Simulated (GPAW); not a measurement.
# Spectral function of monolayer 1T-NbTe₂

A single sheet of 1T-NbTe₂, cut from the crystal (space group P3̄m1), with relaxed atoms (a = 3.720 Å in the plane). On the left, the states along lines of the zone; on the right, cuts at fixed wave vector, each scaled to its own maximum. Taken from a PBEsol calculation by GPAW (a plane-wave cutoff of 420 eV and 12 × 12 × 1 k-points). Zero is the Fermi level.

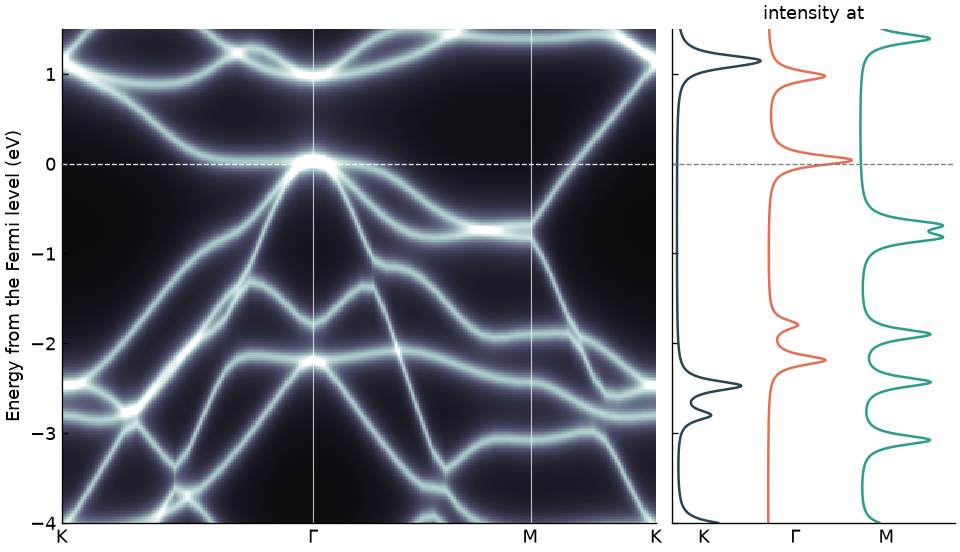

Bands cross the Fermi level on this path, so the sheet is a metal in this calculation. Read downwards, the filled peaks at M begin at −0.69, −0.82 and −1.90 eV.

For this picture levels are drawn 140 meV wide (full width at half height), and joined by number between the computed points, so a crossing can look like a narrow gap; bright means much weight. Kohn–Sham levels stand in for the energies that photoemission would measure, and matrix elements, which fade or hide some bands in a real spectrum, are left out. Photoemission itself sees only the part below zero. The real material distorts into a charge-density wave below some temperature, which this small cell can't hold. The run has no spin–orbit coupling, which matters for Te.

Cost of the run (GPAW, SCF and bands, PBEsol, NbTe2, 3 atoms, k-mesh 12×12×1, cutoff 420 eV): 65 s of wall time on 4 MPI ranks of Arm Neoverse V1, shared host.
